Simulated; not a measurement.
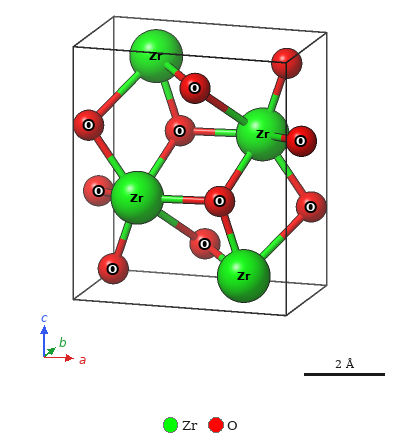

Figure 1. The input geometry (ball-and-stick view of the cell of the calculation, seen slightly off an axis).

## Single-point calculation, with input and output: ZrO$_{2}$

ZrO$_{2}$ (Pnma, 12 atoms in the cell), computed with DFT PBEsol, scalar-relativistic, plane waves, PAW, PAW set soft_1, no spin polarisation.

The structure derives from a Materials Project entry. Figures and captions count atoms from 1; the log counts them from 0 in places.

**Input file**
```yaml
crystal:
  lattice:
    - [5.6014076529, 0.0, 0.0]
    - [0.0, 3.3483817978, 0.0]
    - [0.0, 0.0, 6.5285922206]
  atoms:
    - { symbol: Zr, position: [0.7532561279, 0.25, 0.1110261119] }
    - { symbol: Zr, position: [0.2467438721, 0.75, 0.8889738881] }
    - { symbol: Zr, position: [0.2532561279, 0.25, 0.3889738881] }
    - { symbol: Zr, position: [0.7467438721, 0.75, 0.6110261119] }
    - { symbol: O, position: [0.9757016428, 0.75, 0.338857752] }
    - { symbol: O, position: [0.0242983572, 0.25, 0.661142248] }
    - { symbol: O, position: [0.4757016428, 0.75, 0.161142248] }
    - { symbol: O, position: [0.5242983572, 0.25, 0.838857752] }
    - { symbol: O, position: [0.8599453482, 0.75, 0.8990675241] }
    - { symbol: O, position: [0.1400546518, 0.25, 0.1009324759] }
    - { symbol: O, position: [0.3599453482, 0.75, 0.6009324759] }
    - { symbol: O, position: [0.6400546518, 0.25, 0.3990675241] }
basis:
  ecutwfc: 520.0
kpoints:
  mp_grid: { grid: [4, 8, 4] }
hamiltonian:
  xc: pbesol
  pseudopotentials: { kind: paw, paw: { folder: soft_1 } }
scf:
  occupations: { method: gaussian, width: 0.05 }
output:
  forces: true
  stress: true
  eigenvalues: true
  write_density: true
  write_potential: true
  elf: true
  volumetric_format: npy
```

Launched with:
```bash
dft run input.yaml --threads 4 --pin off --max-ram 8192MiB --backend cpu --events-out ev --progress --plain --runs-dir out
```

**Output**
```
Warning: [file] the record states the generating functional pbe (its physics header spells it `PBE`), which answers neither for hamiltonian.xc's functional nor for the pbesol family's — results may be inconsistent (PPs are generated against a specific XC)
Warning: [file] the record states the generating functional pbe (its physics header spells it `PBE`), which answers neither for hamiltonian.xc's functional nor for the pbesol family's — results may be inconsistent (PPs are generated against a specific XC)
Engine: dft, aarch64-unknown-linux-gnu
Pseudopotentials: kind: paw
Pseudopotential: Zr, paw, valence charge 12, recommended cutoff 420 eV (normal), [file]
Pseudopotential: O, paw, valence charge 6, recommended cutoff 420 eV (normal), [file]
Functional definition: PBEsol
  exchange = pbesol_x
  correlation = pbesol_c
Crystal: 12 atoms, lattice volume = 122.448 Å³
Basis set: ecut = 520 eV, 3305 PW (Γ), exchange–correlation on 90×50×100 points (8 copies of the dense FFT grid, shifted against one another)
Bands: 60, of which v1, the nominal top of the filled ones, is band 48 counted from 1 (47 counted from 0)
Symmetry: 8 space group operations
Space group: Pnma (ITA 62), of the structure as read, at distance tolerance 5.0e-5 Å
k-points: 45 of 128
Non-local potential: Zr, projectors of the file, l = 0: 3, l = 1: 2, l = 2: 2, l = 3: 1
Non-local potential: O, projectors of the file, l = 0: 2, l = 1: 2, l = 2: 1
PAW form: soft (Blöchl's): semilocal exchange-correlation on the pseudo side does not see the compensation charge
PAW frozen core: Zr, regenerated for the run's functional, and the local potential with it (the file was generated under x = pbe(κ = 0.804, μ = 0.2195149727645171), c = pbe(β = 0.06672455060314922))
PAW frozen core: O, regenerated for the run's functional, and the local potential with it (the file was generated under x = pbe(κ = 0.804, μ = 0.2195149727645171), c = pbe(β = 0.06672455060314922))
PAW one-centre angular grid: Zr, 590 points (default); XC on 64 Gauss nodes
PAW one-centre angular grid: O, 110 points (default); XC on 64 Gauss nodes
Initial density: superposition of atomic densities (chi_scale 0.1, normalization cell, long waves kept (reshape's long-wave potential 0.00 eV rms))
Initial wavefunctions: pseudopotential atomic-orbital guess
Functional: x = pbesol(κ = 0.804, μ = 0.12345679012345678), c = pbesol(β = 0.046)
SCF iter   1: F=—  HF=-21021.322980 eV  |F-HF|=—  |Δ(HF+E_count)|=         —  Δρ=5.56e-2  dr2=2.42e0  ethr=3.10e-3  ⟨swp⟩=5.6  Hψ=10202  notcnv=0  defer=1
preconditioner: auto → Resta (q_TF=auto, 2.620 Å⁻¹)  ε∞=4.5  [insulator: Δε(μ)=2.190 eV  Ē_g=16.868 eV  σ=0.050 eV  W_gap=1.00  n_scr=38 (ndim 8)  ℏωp=31.5 eV  f_vac=0.000  D(μ)=0.00/eV (n_scr^D=0)  ε∞_Penn≈4.5]
SCF iter   2: F=—  HF=-21021.329251 eV  |F-HF|=—  |Δ(HF+E_count)|=   6.27e-3  Δρ=3.02e-2  dr2=6.68e-1  ethr=2.52e-3  ⟨swp⟩=2.8  Hψ=4642  notcnv=0  defer=240
SCF iter   3: F=—  HF=-21021.398799 eV  |F-HF|=—  |Δ(HF+E_count)|=   6.95e-2  Δρ=1.55e-2  dr2=2.09e-1  ethr=6.95e-4  ⟨swp⟩=2.0  Hψ=4018  notcnv=0  defer=240
SCF iter   4: F=—  HF=-21021.382969 eV  |F-HF|=—  |Δ(HF+E_count)|=   1.58e-2  Δρ=2.32e-3  dr2=4.64e-3  ethr=2.18e-4  ⟨swp⟩=2.2  Hψ=4046  notcnv=0  defer=238
SCF iter   5: F=—  HF=-21021.385596 eV  |F-HF|=—  |Δ(HF+E_count)|=   2.63e-3  Δρ=1.54e-3  dr2=2.19e-3  ethr=4.84e-6  ⟨swp⟩=2.0  Hψ=4330  notcnv=0  defer=238
SCF iter   6: F=—  HF=-21021.385342 eV  |F-HF|=—  |Δ(HF+E_count)|=   2.54e-4  Δρ=2.33e-4  dr2=3.35e-5  ethr=2.28e-6  ⟨swp⟩=2.0  Hψ=3900  notcnv=0  defer=238
SCF iter   7: F=—  HF=-21021.385392 eV  |F-HF|=—  |Δ(HF+E_count)|=   5.02e-5  Δρ=3.25e-5  dr2=9.65e-7  ethr=3.49e-8  ⟨swp⟩=2.9  Hψ=5200  notcnv=0  defer=238
SCF iter   8: F=-21021.385393 eV  HF=-21021.385393 eV  |F-HF|=8.94e-9  |Δ(HF+E_count)|=   6.24e-7  Δρ=5.07e-6  dr2=2.01e-8  ethr=1.04e-10  ⟨swp⟩=15.5  Hψ=19377  notcnv=0
SCF 1 converged in 8 iterations: F = -21021.385393 eV  dr2 = 2.01e-8
  greatest PAW one-centre occupation: 0.995 electrons in one spin orbital (limit 2), on the Zr atom at site 3 (counted from 0), in its partial waves of l = 0
```

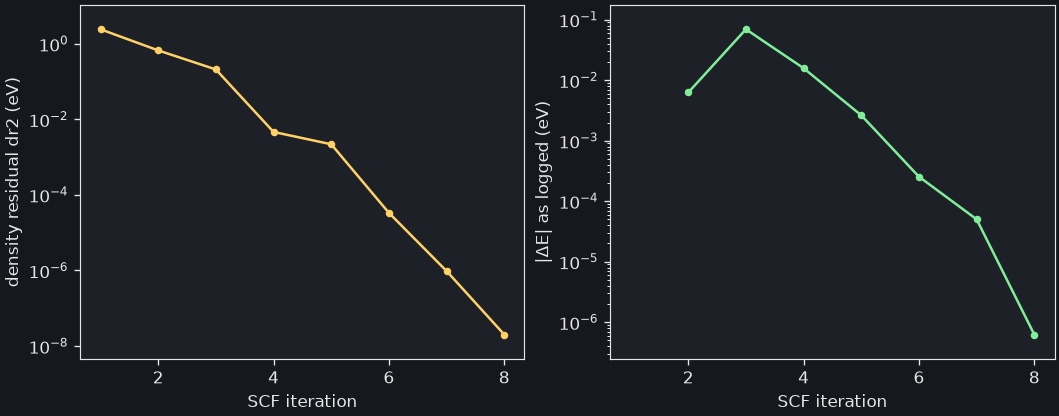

Figure 2. Convergence of the self-consistent field: density residual dr2 and size of the energy change against the SCF iteration. The residual falls at every step.

```
SCF converged after 8 iterations
Free energy (F): -21021.385393 eV
Harris-Foulkes:  -21021.385393 eV  (|F-HF|=8.94e-9)
Internal energy: -21021.385393 eV  (E = F + TS)
E sigma→0 (E₀):  -21021.385393 eV
Fermi energy:    14.405483 eV
--- Per-component energies (eV) ---
  E_band       = -137.273193
  E_kinetic    = 2616.598188
  E_local      = -3848.713561  (includes V_loc(G=0)·N_el)
  E_nonlocal   = 715.770111
  E_hartree    = 1284.468186
  E_xc         = -1188.451950
  E_vxc        = -1466.344401  (∫ρ·V_xc dr)
  E_paw        = -12891.452464  (= ΣΔE_a)
  E_vpaw       = -723.521334  (= ΣTr[D̂ρ^β])
  E_aug_tail   = 0.001649  (compensation charges beyond the density's cutoff)
  E_ewald      = -7710.550739
  E_core_change = 0.945187  (= ΣΔE_core)
  E_smearing   = -0.000000  (= −TS)
  E_closure    = -0.000000  (closes the sum)
  Σ components = -21021.385393   (vs F -21021.385393, Δ=0.00e0)
--- Forces (eV/Å), atoms counted from 1 ---
  atom   1  Zr     0.04152473     0.00000000    -1.50374544
  atom   2  Zr    -0.04152473     0.00000000     1.50374544
  atom   3  Zr     0.04152473     0.00000000     1.50374544
  atom   4  Zr    -0.04152473     0.00000000    -1.50374544
  atom   5  O      0.22232245    -0.00000000     0.49451625
  atom   6  O     -0.22232245     0.00000000    -0.49451625
  atom   7  O      0.22232245    -0.00000000    -0.49451625
  atom   8  O     -0.22232245    -0.00000000     0.49451625
  atom   9  O      0.61372579     0.00000000     2.97120352
  atom  10  O     -0.61372579     0.00000000    -2.97120352
  atom  11  O      0.61372579     0.00000000    -2.97120352
  atom  12  O     -0.61372579     0.00000000     2.97120352
  max |Σ_I F_I| component: 1.11e-16 eV/Å
--- Stress (GPa, compression-positive) ---
       -7.265929       0.000000       0.000000
        0.000000      -3.823724       0.000000
        0.000000       0.000000       1.183142
  P = ⅓ Tr σ = -3.3022 GPa (-33.022 kbar)
--- Band table (eV; the first three rows and the last of 45) ---
  k-point 0: bands = ["-34.6581", "-34.5975", "-34.5928", "-34.5857", "-13.4795", "-13.3057", "-13.0583", "-12.8557", "-12.7982", "-12.7271", "-12.6102", "-12.5475", "-12.4983", "-12.4860", "-12.4733", "-12.4500", "-5.2058", "-3.8991", "-3.2113", "-3.1825", "-2.8511", "-2.7775", "-2.7198", "-2.5801", "8.2070", "8.2101", "8.3170", "8.9155", "9.0182", "9.0588", "9.4582", "9.4652", "9.5854", "9.8076", "9.9641", "10.0355", "10.5264", "10.5604", "10.9805", "11.0800", "11.2156", "11.5664", "11.8343", "11.8660", "11.9140", "12.7600", "13.0190", "13.2763", "15.5347", "16.7767", "17.3242", "17.3261", "18.0927", "18.2545", "18.2592", "18.6597", "18.6820", "18.7691", "19.1381", "19.2484"]
  k-point 1: bands = ["-34.6515", "-34.6131", "-34.5850", "-34.5845", "-13.4119", "-13.2241", "-13.0280", "-13.0034", "-12.8155", "-12.7014", "-12.6010", "-12.5967", "-12.5216", "-12.4814", "-12.4696", "-12.4684", "-4.9716", "-3.7536", "-3.6985", "-3.1407", "-2.8217", "-2.7598", "-2.6713", "-2.5914", "8.0324", "8.2290", "8.4460", "8.4690", "9.0428", "9.1527", "9.2003", "9.6726", "9.7931", "9.9211", "10.1943", "10.2086", "10.3437", "10.7233", "10.8209", "10.9649", "11.2183", "11.5087", "11.8796", "12.0131", "12.2933", "12.6931", "12.7134", "13.1304", "15.7581", "16.9938", "17.0418", "17.5226", "17.9530", "18.0335", "18.0876", "18.1046", "18.6182", "19.1755", "19.3225", "19.3662"]
  k-point 2: bands = ["-34.6343", "-34.6343", "-34.5828", "-34.5828", "-13.2394", "-13.2394", "-13.0220", "-13.0220", "-12.8523", "-12.8523", "-12.5621", "-12.5621", "-12.5299", "-12.5299", "-12.4721", "-12.4721", "-4.3832", "-4.3832", "-3.4242", "-3.4242", "-2.7635", "-2.7635", "-2.6242", "-2.6242", "8.0455", "8.0455", "8.3465", "8.3465", "9.3418", "9.3418", "9.3984", "9.3984", "9.6694", "9.6694", "10.2613", "10.2613", "10.6432", "10.6432", "10.9030", "10.9030", "11.5280", "11.5280", "11.9461", "11.9461", "12.5750", "12.5750", "12.6941", "12.6941", "16.3775", "16.3775", "17.4901", "17.4901", "17.6995", "17.6995", "17.8427", "17.8427", "19.0497", "19.0497", "19.4469", "19.4469"]
  k-point 44: bands = ["-34.5768", "-34.5768", "-34.5768", "-34.5768", "-13.2524", "-13.2524", "-13.2524", "-13.2524", "-12.7868", "-12.7868", "-12.7868", "-12.7868", "-12.5977", "-12.5977", "-12.5977", "-12.5977", "-3.6312", "-3.6312", "-3.6312", "-3.6312", "-2.8896", "-2.8896", "-2.8896", "-2.8896", "7.8826", "7.8826", "7.8826", "7.8826", "8.6200", "8.6200", "8.6200", "8.6200", "9.8959", "9.8959", "9.8959", "9.8959", "11.2765", "11.2765", "11.2765", "11.2765", "12.1178", "12.1178", "12.1178", "12.1178", "12.5537", "12.5537", "12.5537", "12.5537", "18.3157", "18.3157", "18.3157", "18.3157", "18.8161", "18.8161", "18.8161", "18.8161", "19.6150", "19.6150", "19.6150", "19.6150"]
```

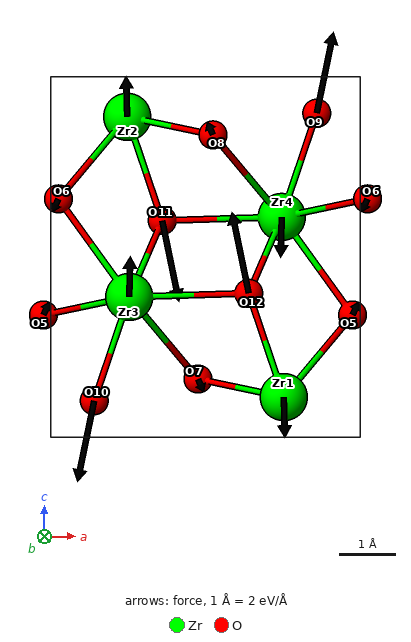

Figure 3. Forces on the atoms as black arrows (ball-and-stick view of the cell of the calculation, along the b axis; atoms are numbered from 1 in the order of the input). The largest act on O9, O10, O11, O12 (3.03 eV/Å); all 4 Zr atoms (1.50 eV/Å). The geometry is not a stationary point of this energy.

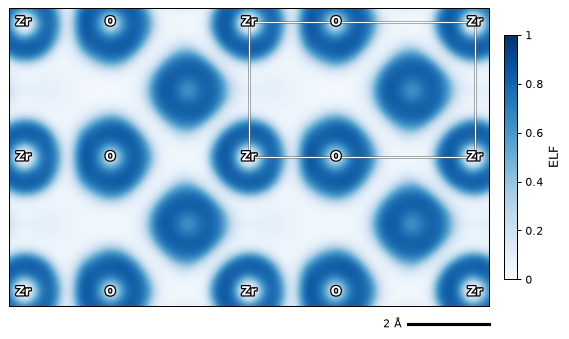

Figure 4. Electron localisation function on the (001) plane of the conventional cell. Atoms in the plane: Zr and O. Zr–O (2.17 Å): the ELF peaks at about 0.85 in the valence shell of O, 0.6 Å from its nucleus, and drops to about 0.20 between the two atoms. The strong features right at Zr lie inside the PAW spheres (semicore, d or f shells) and say nothing about bonding. Core electrons are frozen (PAW), so the fields are smoothed inside the atomic spheres.

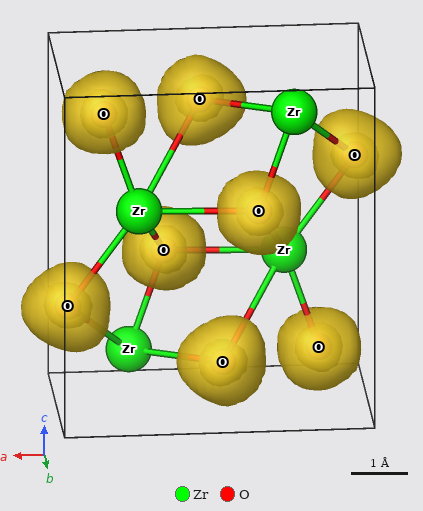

Figure 5. Isosurface of the electron localisation function at 0.75 (yellow), seen at an oblique angle. Only the valence region is drawn (cores and ρ < 0.01 e/Å³ removed). Sticks mark near contacts. The outline is the cell set on symmetry axes. Values along the shortest contacts: Zr–O (1.98 Å): the ELF peaks at about 0.85 in the valence shell of O, 0.6 Å from its nucleus, and drops to about 0.30 between the two atoms. Zr–O (2.17 Å): the ELF peaks at about 0.85 in the valence shell of O, 0.6 Å from its nucleus, and drops to about 0.20 between the two atoms.

**Summary**

| quantity | value |
| --- | --- |
| outcome | converged |
| space group (tolerance 0.01 Å) | Pnma (62) |
| electrons treated | 96 |
| free energy | −21021.3854 eV |
| Fermi energy | 14.405 eV |
| gap on the k-point mesh | 2.26 eV |
| pressure | −3.30 GPa |
| largest force (length of the vector) | 3.034 eV/Å |
| hardware | 4 threads of Arm Neoverse N1, 98 GiB of memory available, shared host |
| wall time | 20 s (CPU time 75 s) |
| peak memory | 0.72 GiB |

**Notes**

The program warns: the PAW datasets were made with another functional.
